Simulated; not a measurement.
# GdHO₂: which moments are parallel?

GdHO₂, monoclinic, space group P2₁/m (No. 11). Collinear spins, PBEsol+U. Arrows show the moments; their direction in space is only a way to draw them. Other atoms are drawn small. Thin lines mark a cell that repeats in the calculation.

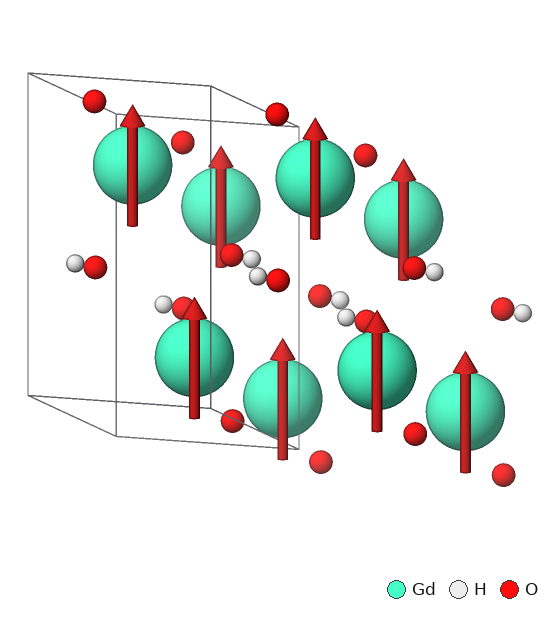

The Gd atoms carry 6.86 μB each, as the program attributes them to the atoms. All Gd moments point the same way: the order is ferromagnetic. Whether this order is the lowest in energy takes runs of other orders to tell.

Run time: 22 s on 4 threads of Arm Neoverse V2, shared host (SCF, PBEsol+U, spin-polarised, GdHO2, 8 atoms, k-mesh 8×8×6, cutoff 420 eV).
